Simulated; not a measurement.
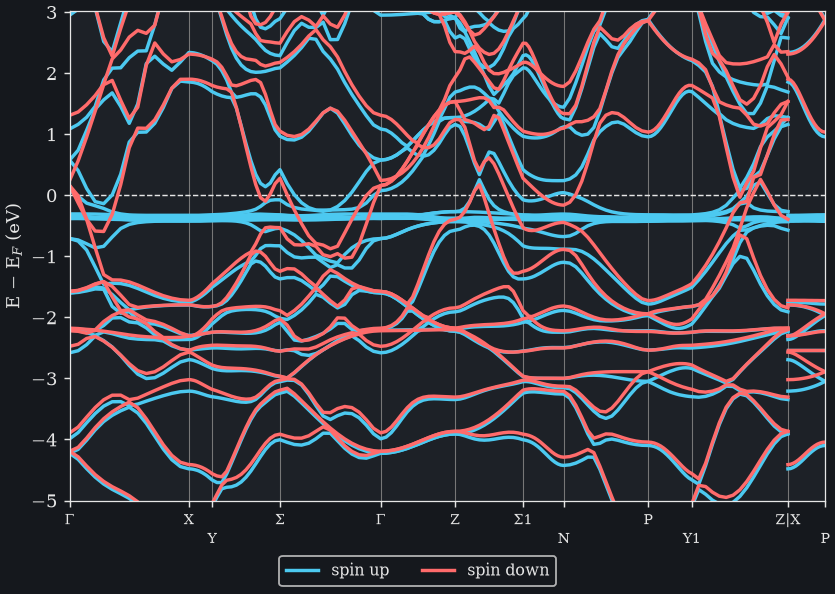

Band structure. Energies are counted from the Fermi level.

**What lattice type does the k path imply?**

A body-centred tetragonal lattice: the path Γ–X–Y–Σ–Γ–Z–Σ1–N–P–Y1–Z|X–P runs through the special points of its Brillouin zone.

System: EuNiGe₃, space group I4mm, 5 atoms in the primitive cell.

Space group I4mm (No. 107). a = 4.332 Å, b = 4.332 Å, c = 9.813 Å, α = 90.00°, β = 90.00°, γ = 90.00°
```json
{"atom": "Eu", "site": "2a", "symmetry": "4mm", "x": "0.0000", "y": "0.0000", "z": "0.0016"}
{"atom": "Ge", "site": "2a", "symmetry": "4mm", "x": "0.5000", "y": "0.5000", "z": "0.0832"}
{"atom": "Ge", "site": "4b", "symmetry": "2mm.", "x": "0.0000", "y": "0.5000", "z": "0.2474"}
{"atom": "Ni", "site": "2a", "symmetry": "4mm", "x": "0.0000", "y": "0.0000", "z": "0.3459"}
```

Level of theory: PBEsol, built-in PAW, collinear spin, ferromagnetic start, no spin-orbit coupling, 9×9×9 k mesh, 420 eV cutoff, Fermi-Dirac smearing of 0.05 eV.

**Does this material conduct, going by its bands?**

A metal: bands cross the Fermi level along this path.

**Are there flat bands near the Fermi level?**

4 bands within 1.5 eV of the Fermi level are narrower than 0.3 eV along the path; they lie between −0.4 and −0.1 eV and signal localised states.

**Which levels at Y lie nearest to the Fermi level?**

At Y the nearest levels lie 0.32 eV below and 1.70 eV above the Fermi level.

The run ends ferromagnetic, with 6.75 μB a cell. Without U or exact exchange the open f shell lies at the Fermi level, which spoils levels, moments and volumes. Spin-orbit coupling is left out, which matters for Eu. The magnetic state is the one that this start led to; another may lie lower. The PAW data sets were made with another functional. The cell is a database's computed one. Bands are joined in order of energy, so crossings between the computed points show as kinks or gaps. In reduced coordinates of the cell that was run, X is (0, 0, 0.5), Y is (−0.097, 0.097, 0.5), Σ is (−0.299, 0.299, 0.299), Z is (0.5, 0.5, −0.5), Σ1 is (0.299, 0.701, −0.299), N is (0, 0.5, 0), P is (0.25, 0.25, 0.25) and Y1 is (0.5, 0.5, −0.097).

Time and hardware: the PBEsol band structure behind this (5 atoms in its input) took 2.6 min on 2 threads of AMD EPYC 7R43 (Zen 3), with a peak memory of 0.95 GiB. Command: `dft run input.yaml --threads 2 --pin off --max-ram 5632MiB --backend cpu --events-out ev --progress --plain --runs-dir out`. The host was shared, so the time is rough. The program was a development build.
